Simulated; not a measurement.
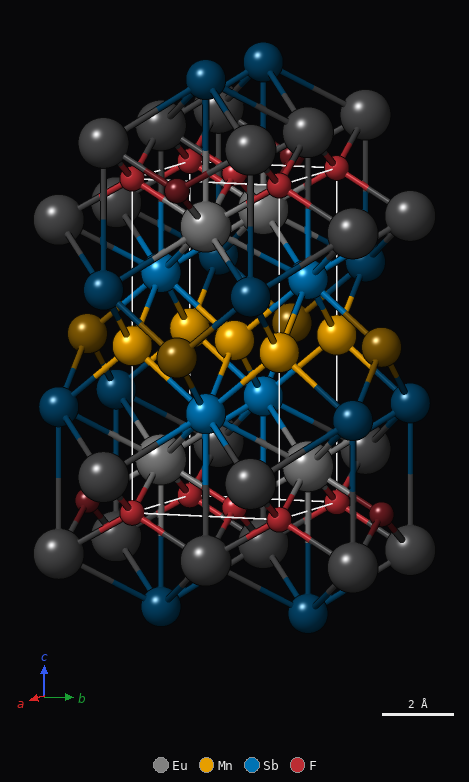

**Figure 1.** The structure as given in the input (ball-and-stick view of the cell of the calculation, seen slightly off an axis; neighbours outside the cell are drawn fainter). An atom can appear more than once, as a periodic image.

Run report: EuMnSbF, single-point calculation

The run: single-point calculation of EuMnSbF (P4/nmm, 8 atoms in the cell). Method and program: DFT PBE+U, scalar-relativistic, plane waves, PAW, Ueff = 4 eV on Eu f; Ueff = 7 eV on Mn d, spin-polarised.

The structure derives from an entry of the Crystallography Open Database. It belongs to a series of runs on one base structure; here: band edges sought over the zone. Figures and captions count atoms from 1; the log counts them from 0 in places.

Input:
```yaml
crystal:
  lattice:
    - [4.479788501, 0.0, 0.0]
    - [0.0, 4.479788501, 0.0]
    - [0.0, 0.0, 9.549041485]
  atoms:
    - { symbol: Eu, position: [0.5, 0.0, 0.1331148155], spin: 7.46 }
    - { symbol: Eu, position: [0.0, 0.5, 0.8668851845], spin: 7.46 }
    - { symbol: Mn, position: [0.0, 0.0, 0.5], spin: 5.17 }
    - { symbol: Mn, position: [0.5, 0.5, 0.5], spin: 5.17 }
    - { symbol: Sb, position: [0.0, 0.5, 0.3069761189] }
    - { symbol: Sb, position: [0.5, 0.0, 0.6930238811] }
    - { symbol: F, position: [0.5, 0.5, 0.0] }
    - { symbol: F, position: [0.0, 0.0, 0.0] }
basis:
  ecutwfc: 420
  xc_grid: 2
kpoints:
  mp_grid: { grid: [8, 8, 4] }
  band_path: { path: [VBM, CBM], npoints: 2 }
hamiltonian:
  xc: pbe
  hubbard:
    sites:
      - { species: Eu, l: f, u_eff: 4.0 }
      - { species: Mn, l: d, u_eff: 7.0 }
scf:
  occupations: { method: gaussian, width: 0.02 }
  lower_state_search: "off"
output:
  forces: true
  stress: true
  eigenvalues: true
  populations: true
  hubbard: { sites: [{ species: Eu, l: f }] }
magnetization:
  spin_polarized: true
checkpoint:
  read: start.run
  write: ck
  compress: false
  write_wavefunctions: false
  write_every: 100000
```

Command:
```bash
dft run input.yaml --threads 8 --pin off --max-ram 14336MiB --backend cpu --events-out ev --progress --plain --runs-dir out
```

What the program printed:
```
Eu: projections on atomic orbitals take those of the free atom [Kr 4d10] 4f7 5s2 5p6 5d0 6s2, of charge +0.00 (hamiltonian.pseudopotentials.projection_atoms); the dataset's partial waves leave at most 1.0e-3 of an orbital's norm unspanned inside its sphere
Mn: projections on atomic orbitals take those of the free atom [Ne] 3s2 3p6 3d5 4s2, of charge +0.00 (hamiltonian.pseudopotentials.projection_atoms); the dataset's partial waves leave at most 9.0e-7 of an orbital's norm unspanned inside its sphere
Sb: projections on atomic orbitals take those of the free atom [Kr] 4d10 5s2 5p3, of charge +0.00 (hamiltonian.pseudopotentials.projection_atoms); the dataset's partial waves leave at most 3.6e-6 of an orbital's norm unspanned inside its sphere
F: projections on atomic orbitals take those of the free atom [He] 2s2 2p5, of charge +0.00 (hamiltonian.pseudopotentials.projection_atoms); the dataset's partial waves leave at most 1.6e-8 of an orbital's norm unspanned inside its sphere
Engine: dft, aarch64-unknown-linux-gnu
Pseudopotentials: kind: paw
Pseudopotential: Eu, paw, valence charge 17, recommended cutoff 420 eV (normal), Eu.paw
Pseudopotential: Mn, paw, valence charge 15, recommended cutoff 420 eV (normal), Mn.paw
Pseudopotential: Sb, paw, valence charge 15, recommended cutoff 420 eV (normal), Sb.paw
Pseudopotential: F, paw, valence charge 7, recommended cutoff 420 eV (normal), F.paw
Functional definition: PBE
  parameter kappa = 0.804
  parameter beta = 0.06672455060314922
  exchange = pbe_x(kappa = kappa, mu = beta*pi^2/3)
  correlation = pbe_c(beta = beta)
Crystal: 8 atoms, lattice volume = 191.635 Å³
Basis set: ecut = 420 eV, 3783 PW (Γ), exchange–correlation on 60×60×128 points (8 copies of the dense FFT grid, shifted against one another)
Bands: 80, of which v1, the nominal top of the filled ones, is band 54 counted from 1 (53 counted from 0)
Symmetry: 16 space group operations
Space group: P4/nmm (ITA 129), of the structure as read, at distance tolerance 5.8e-5 Å
Magnetic group: BNS 129.411 (UNI 1071), of the structure as read, at distance tolerance 5.8e-5 Å
k-points: 45 of 256
Non-local potential: Eu, projectors of the file, l = 0: 3, l = 1: 2, l = 2: 2, l = 3: 3
Non-local potential: Mn, projectors of the file, l = 0: 3, l = 1: 2, l = 2: 3, l = 3: 1
Non-local potential: Sb, projectors of the file, l = 0: 2, l = 1: 2, l = 2: 2, l = 3: 2
Non-local potential: F, projectors of the file, l = 0: 2, l = 1: 2, l = 2: 1
PAW form: soft (Blöchl's): semilocal exchange-correlation on the pseudo side does not see the compensation charge
PAW one-centre angular grid: Eu, 590 points (default); XC on 64 Gauss nodes
PAW one-centre angular grid: Mn, 590 points (default); XC on 64 Gauss nodes
PAW one-centre angular grid: Sb, 590 points (default); XC on 64 Gauss nodes
PAW one-centre angular grid: F, 110 points (default); XC on 64 Gauss nodes
Initial density: read from a saved state, or passed on in memory by an earlier SCF of this step, an earlier step, the calling program or the single point that the run made first
Stability of the state it starts from, as read at its close in the collinear treatment: not read negative (Ritz values of 1 − χ₀K, real part plus size of imaginary part, from 1.0 to 1.4, by its mixing steps under the symmetry group of the SCF that read it); its run was given moments
Starting moments: Σ|m| = 25.26 μB on 4 of 8 sites; this step starts from the density that it was given
Initial wavefunctions: pseudopotential atomic-orbital guess
Functional: x = pbe(κ = 0.804, μ = 0.2195149727645171), c = pbe(β = 0.06672455060314922)
iter 1 solved again at ethr=3.48e-7 eV; its pass at ethr=3.10e-3 eV (dr2=3.76e-4 eV) is discarded
SCF iter   1: F=—  HF=-39920.347733 eV  |F-HF|=—  |Δ(HF+E_count)|=         —  Δρ=8.16e-7 (↑7.01e-7 ↓8.16e-7)  dr2=5.98e-9  dr2_m=1.05e-10  M=24.000 μB ∫|m|=24.308 μB  β_m=0.30  ethr=3.48e-7  ⟨swp⟩=3.7  Hψ=49078  notcnv=0
eigensolver tolerance schedule: the retry pair's looser diagonalisation over-reported the residual by 62945.17 of it (diagonalisation noise at an unbounded share of the residual, at the tolerance the schedule requests for it); recorded, not acted on — ethr = c·dr2/N_el stays at c = 1.0e-1
preconditioner: auto → Resta (q_TF=auto, 2.480 Å⁻¹)  ε∞=4.3  [insulator: Δε(μ)=0.456 eV  Ē_g=11.843 eV  σ=0.020 eV  W_gap=1.00  n_scr=54 (ndim 8)  ℏωp=21.5 eV  f_vac=0.004  D(μ)=0.00/eV (n_scr^D=0)  ε∞_Penn≈4.3]
spin=Collinear: Resta preconditioning applied to the charge; magnetization (m = ρ↑ − ρ↓) channel mixes plain (no charge-response kernel on spin).
SCF iter   2: F=—  HF=-39920.347739 eV  |F-HF|=—  |Δ(HF+E_count)|=   5.61e-6  Δρ=4.42e-7 (↑4.42e-7 ↓3.80e-7)  dr2=1.18e-9  dr2_m=1.14e-11  M=24.000 μB ∫|m|=24.308 μB  β_m=0.25  ethr=5.53e-12  ⟨swp⟩=8.7  Hψ=35379  notcnv=0
SCF iter   3: F=-39920.347739 eV  HF=-39920.347739 eV  |F-HF|=4.51e-10  |Δ(HF+E_count)|=  2.18e-10  Δρ=2.60e-7 (↑2.60e-7 ↓2.31e-7)  dr2=4.77e-10  dr2_m=4.83e-12  M=24.000 μB ∫|m|=24.308 μB  ethr=1.10e-12  ⟨swp⟩=1.0  Hψ=14790  notcnv=0
SCF 1 converged in 3 iterations: F = -39920.347739 eV  dr2 = 4.77e-10
  greatest PAW one-centre occupation: 1.003 electrons in one spin orbital (limit 2), on the Mn atom at site 3 (counted from 0), in its partial waves of l = 1
NSCF: frozen V_eff on 40 k-points
NSCF: frozen V_eff on 40 k-points
NSCF: frozen V_eff on 40 k-points
NSCF: frozen V_eff on 40 k-points
NSCF: frozen V_eff on 1 k-points
NSCF: frozen V_eff on 15 k-points
NSCF: frozen V_eff on 15 k-points
NSCF: frozen V_eff on 10 k-points
NSCF: frozen V_eff on 10 k-points
NSCF: frozen V_eff on 5 k-points
NSCF: frozen V_eff on 3 k-points
SCF converged after 3 iterations
Magnetization: 24.0000 μB (66.0000 up, 42.0000 down)
Absolute magnetization: 24.3167 μB (∫|ρ↑−ρ↓|, with the PAW one-centre terms)
Spin contamination: 0.0662 ħ² per cell (⟨S²⟩ above its minimum at these occupations)
Per-site moments (μB) at R_I (Å): [(6.783688512794881, 1.0623672626903082), (6.783688512794877, 1.0623672626903085), (4.699635530266496, 1.196569066483689), (4.699635530266496, 1.196569066483689), (-0.04709262719976687, 1.1965690664836892), (-0.04709262719976499, 1.196569066483689), (-0.005879454501132598, 1.0623672626903082), (-0.0058794545011326485, 1.0623672626903082)]
Free energy (F): -39920.347739 eV
Harris-Foulkes:  -39920.347739 eV  (|F-HF|=4.51e-10)
Internal energy: -39920.347739 eV  (E = F + TS)
E sigma→0 (E₀):  -39920.347739 eV
Fermi energy:    10.325154 eV
--- Per-component energies (eV) ---
  E_band       = -1114.981375
  E_kinetic    = 2111.997695
  E_local      = -13172.213731  (includes V_loc(G=0)·N_el)
  E_nonlocal   = 2343.832140
  E_hartree    = 5470.356169
  E_xc         = -1008.599607
  E_vxc        = -1080.923705  (∫ρ·V_xc dr)
  E_hubbard    = 1.374989  (on-site DFT+U / exact-exchange correction)
  E_vhub       = -61.279836  (the Hubbard potential's part of the band-sum identity)
  E_paw        = -24951.856876  (= ΣΔE_a)
  E_vpaw       = -2197.109763  (= ΣTr[D̂ρ^β])
  E_aug_tail   = 0.004108  (compensation charges beyond the density's cutoff)
  E_ewald      = -10715.242625
  E_smearing   = -0.000000  (= −TS)
  E_closure    = 0.000000  (closes the sum)
  Σ components = -39920.347739   (vs F -39920.347739, Δ=0.00e0)
--- Forces (eV/Å), atoms counted from 1 ---
  atom   1  Eu     0.00000000     0.00000000    -0.00012970
  atom   2  Eu     0.00000000     0.00000000     0.00012970
  atom   3  Mn     0.00000000     0.00000000     0.00000000
  atom   4  Mn     0.00000000     0.00000000     0.00000000
  atom   5  Sb     0.00000000     0.00000000    -0.00005808
  atom   6  Sb     0.00000000     0.00000000     0.00005808
  atom   7  F      0.00000000     0.00000000    -0.00000000
  atom   8  F      0.00000000     0.00000000    -0.00000000
  max |Σ_I F_I| component: 6.94e-18 eV/Å
--- Stress (GPa, compression-positive) ---
        0.014262       0.000000       0.000000
        0.000000       0.014262       0.000000
        0.000000       0.000000       0.014180
  P = ⅓ Tr σ = 0.0142 GPa (0.142 kbar)
--- Band table (eV; the first three rows and the last of 90) ---
  k-point 0 ↑: bands = ["-73.4881", "-73.4848", "-42.2256", "-42.2256", "-42.2021", "-42.2021", "-42.1869", "-42.1826", "-30.8121", "-30.7935", "-18.2121", "-18.2121", "-18.2116", "-18.2116", "-18.2017", "-18.2014", "-18.1970", "-18.1958", "-18.1894", "-18.1886", "-14.5310", "-14.3017", "-9.6994", "-9.6994", "-9.6741", "-9.5961", "-9.5961", "-9.5744", "-0.0673", "0.2330", "1.3670", "1.6152", "1.7563", "1.7563", "1.9682", "2.2715", "2.2715", "2.2908", "2.4744", "2.7533", "3.5970", "3.5970", "3.8114", "3.9023", "4.2988", "4.2988", "5.9423", "8.1552", "8.1552", "8.6641", "8.7095", "8.7477", "8.7477", "8.7495", "8.7615", "8.7758", "8.7758", "8.7945", "8.8238", "8.8246", "8.8246", "8.8763", "8.8763", "9.1241", "10.0726", "10.0726", "10.9952", "11.2109", "11.2799", "12.4823", "13.0144", "13.3923", "13.6762", "13.6762", "13.7284", "14.0654", "14.3852", "14.7384", "14.9320", "14.9320"]
  k-point 1 ↑: bands = ["-73.4881", "-73.4848", "-42.2256", "-42.2256", "-42.2021", "-42.2021", "-42.1869", "-42.1826", "-30.8120", "-30.7935", "-18.2121", "-18.2121", "-18.2116", "-18.2116", "-18.2016", "-18.2014", "-18.1969", "-18.1958", "-18.1894", "-18.1886", "-14.5310", "-14.3017", "-9.6995", "-9.6995", "-9.6744", "-9.5961", "-9.5961", "-9.5741", "-0.0732", "0.2401", "1.3670", "1.6144", "1.7565", "1.7565", "1.9981", "2.2717", "2.2717", "2.2905", "2.4744", "2.7534", "3.5970", "3.5970", "3.6901", "3.9031", "4.2979", "4.2979", "6.1486", "8.1752", "8.1752", "8.5331", "8.7094", "8.7338", "8.7338", "8.7499", "8.7610", "8.7745", "8.7745", "8.7942", "8.7942", "8.7946", "8.8120", "8.8956", "8.8956", "9.0169", "10.0850", "10.0850", "11.1222", "11.2977", "11.6125", "12.1400", "13.0133", "13.1109", "13.6472", "13.6472", "13.8394", "14.0667", "14.3173", "14.6140", "14.7694", "14.7694"]
  k-point 2 ↑: bands = ["-73.4881", "-73.4848", "-42.2256", "-42.2256", "-42.2021", "-42.2021", "-42.1869", "-42.1826", "-30.8120", "-30.7936", "-18.2121", "-18.2121", "-18.2116", "-18.2116", "-18.2016", "-18.2015", "-18.1969", "-18.1958", "-18.1894", "-18.1885", "-14.5309", "-14.3017", "-9.6995", "-9.6995", "-9.6747", "-9.5961", "-9.5961", "-9.5737", "-0.0788", "0.2470", "1.3670", "1.6140", "1.7566", "1.7566", "2.0302", "2.2719", "2.2719", "2.2902", "2.4744", "2.7534", "3.5772", "3.5971", "3.5971", "3.9040", "4.2970", "4.2970", "6.3675", "8.1972", "8.1972", "8.3409", "8.7088", "8.7088", "8.7093", "8.7504", "8.7605", "8.7764", "8.7764", "8.7794", "8.7794", "8.7948", "8.8048", "8.9054", "8.9054", "8.9673", "10.0973", "10.0973", "11.3126", "11.4525", "11.8245", "11.9671", "12.6098", "13.0122", "13.6184", "13.6184", "14.0680", "14.1470", "14.3169", "14.4046", "14.6878", "14.6878"]
  k-point 44 ↓: bands = ["-68.4707", "-68.4707", "-37.3084", "-37.3084", "-37.2741", "-37.2741", "-37.2581", "-37.2581", "-27.6441", "-27.6441", "-18.2223", "-18.2223", "-18.2207", "-18.2207", "-18.2110", "-18.2110", "-18.1984", "-18.1984", "-18.1980", "-18.1980", "-14.5031", "-14.5031", "-7.4149", "-7.4149", "-7.3085", "-7.3085", "-7.1067", "-7.1067", "1.2555", "1.2555", "3.5222", "3.5222", "4.2729", "4.2729", "4.2965", "4.2965", "6.2232", "6.2232", "7.4818", "7.4818", "7.7882", "7.7882", "10.7287", "10.7287", "11.5934", "11.5934", "13.0603", "13.0603", "13.4057", "13.4057", "13.8343", "13.8343", "13.9154", "13.9154", "14.3769", "14.3769", "14.4035", "14.4035", "14.6839", "14.6839", "15.7191", "15.7191", "15.8890", "15.8890", "16.5164", "16.5164", "17.0204", "17.0204", "17.1480", "17.1480", "17.3900", "17.3900", "17.4293", "17.4293", "17.4794", "17.4794", "17.5320", "17.5320", "17.5425", "17.5425"]
Occupation matrices written to [file]
--- Löwdin populations: 8 sites ---
  site symbol       q [e]    m [muB]
     0     Eu     16.4646     7.0866
     1     Eu     16.4646     7.0866
     2     Mn     13.8993     4.8986
     3     Mn     13.8993     4.8986
     4     Sb     15.9548    -0.0450
     5     Sb     15.9548    -0.0450
     6      F      7.4273    -0.0088
     7      F      7.4273    -0.0088
  spilling = 0.004703 (of n_electrons = 108.000000)
--- Occupation matrices: 2 shells (run DFT+U table (all-electron-ortho-atomic); ε = 1.10e-4) ---
  Eu0 f_4F: site group C4v (4mm)
  Eu0 f_4F up     Tr n = 6.9834  λ = 0.995 0.996 0.998 0.998 0.998 0.999 0.999  [z(x2-y2) 1.00 B1(1.00) | z3 1.00 A1(1.00) | 2× x(x2-3y2) 0.44 E(1.00) | xyz 1.00 B2(1.00) | 2× xz2 0.44 E(1.00)]
  Eu0 f_4F dn     Tr n = 0.0150  λ = 0.001 0.001 0.002 0.002 0.002 0.003 0.004  [2× xz2 0.48 E(1.00) | 3× z3 0.33 E(0.67) | xyz 1.00 B2(1.00) | z(x2-y2) 1.00 B1(1.00)]
  Eu1 f_4F: site group C4v (4mm)
  Eu1 f_4F up     Tr n = 6.9834  λ = 0.995 0.996 0.998 0.998 0.998 0.999 0.999  [z(x2-y2) 1.00 B1(1.00) | z3 1.00 A1(1.00) | 2× x(x2-3y2) 0.44 E(1.00) | xyz 1.00 B2(1.00) | 2× xz2 0.44 E(1.00)]
  Eu1 f_4F dn     Tr n = 0.0150  λ = 0.001 0.001 0.002 0.002 0.002 0.003 0.004  [2× xz2 0.48 E(1.00) | 3× z3 0.33 E(0.67) | xyz 1.00 B2(1.00) | z(x2-y2) 1.00 B1(1.00)]
  Tr n, λ and their labels are of the run-group-symmetrised matrices; stabiliser: 16 of 32 elements of G0×{1,Θ} (closed), max defect 2.7e-15 at τ = 2.3e-5
```

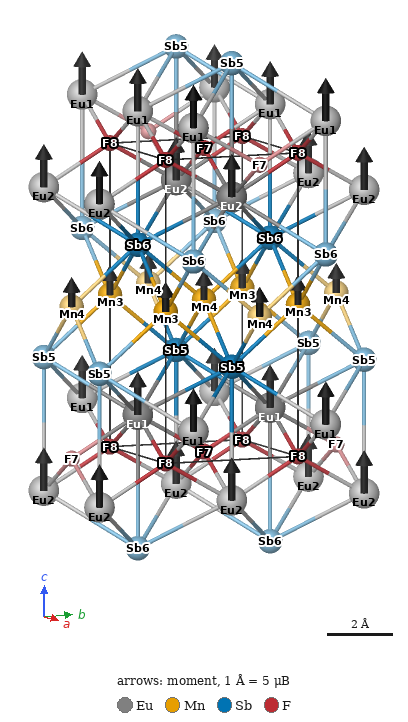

**Figure 2.** Magnetic moments of the sites as black arrows (ball-and-stick view of the cell of the calculation, seen slightly off an axis; neighbours outside the cell are drawn fainter; atoms are numbered from 1 in the order of the input); small moments hardly show. The run is collinear, so the axis drawn is arbitrary. Site moments: Eu1, Eu2 (6.78 μB); Mn3, Mn4 (4.70 μB). They are counted near the atoms and needn't add up to the moment of the cell.

Summary:

```tsv
quantity	value
outcome	converged
space group (tolerance 0.01 Å)	P4/nmm (129)
electrons treated	108
free energy	−39920.3477 eV
Fermi energy	10.325 eV
gap on the k-point mesh	0.46 eV
gap on the band path	0.46 eV
net moment of the cell	24.00 μB
integrated absolute moment	24.32 μB
pressure	0.01 GPa
largest force (length of the vector)	under 0.001 eV/Å
hardware	8 threads of Arm Neoverse V1, 24 GiB of memory available, shared host
wall time	46 s (CPU time 5.7 min)
peak memory	2.1 GiB
```

The electronic state found may not be the lowest one. DFT+U on an f shell has many self-consistent states, and spin–orbit coupling is left out here.
